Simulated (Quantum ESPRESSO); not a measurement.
# Infrared lines of BaLiF₃

BaLiF₃ in the cubic space group Pm3̄m, a = 3.892 Å. Zone-centre modes computed with LDA in Quantum ESPRESSO (a plane-wave cutoff of 1252 eV and 8 × 8 × 8 k-points), at the computed lattice constants. Each line is drawn with a width of 8 cm⁻¹, chosen for the plot; the lines are those of transverse modes, and the longitudinal ones of polar modes lie higher.

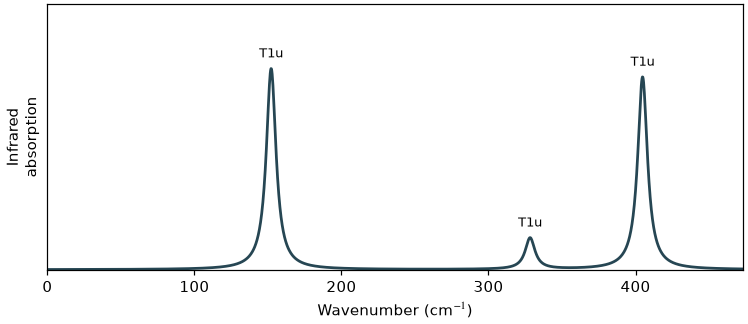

Of the 15 modes at the zone centre three are acoustic. The other 12 lie at four frequencies. In the infrared spectrum the T1u mode at 152.2 cm⁻¹ is the strongest.

The structure is taken as given: this run doesn't tell whether it is the form that the compound takes at room conditions.

Measured cost of this study's runs, whether or not they are used above (LDA, BaLiF3, 5 atoms, k-mesh 8×8×8, cutoff 92 Ry), on shared hosts:

| program | run | hardware | wall time |
| --- | --- | --- | --- |
| Quantum ESPRESSO's pw.x | SCF | 4 MPI ranks of Intel Xeon at 2.70GHz | 20 s |
| Quantum ESPRESSO's ph.x | phonons by linear response | 4 MPI ranks of Intel Xeon at 2.70GHz | 12 min |
| Quantum ESPRESSO's dynmat.x | zone-centre modes, IR and Raman | 1 thread of Intel Xeon at 2.70GHz | 0.71 s |

Each time is that of one step. Some steps read the files of earlier runs, which need not all be listed here.

[This study's Quantum ESPRESSO runs used version 7.5.]
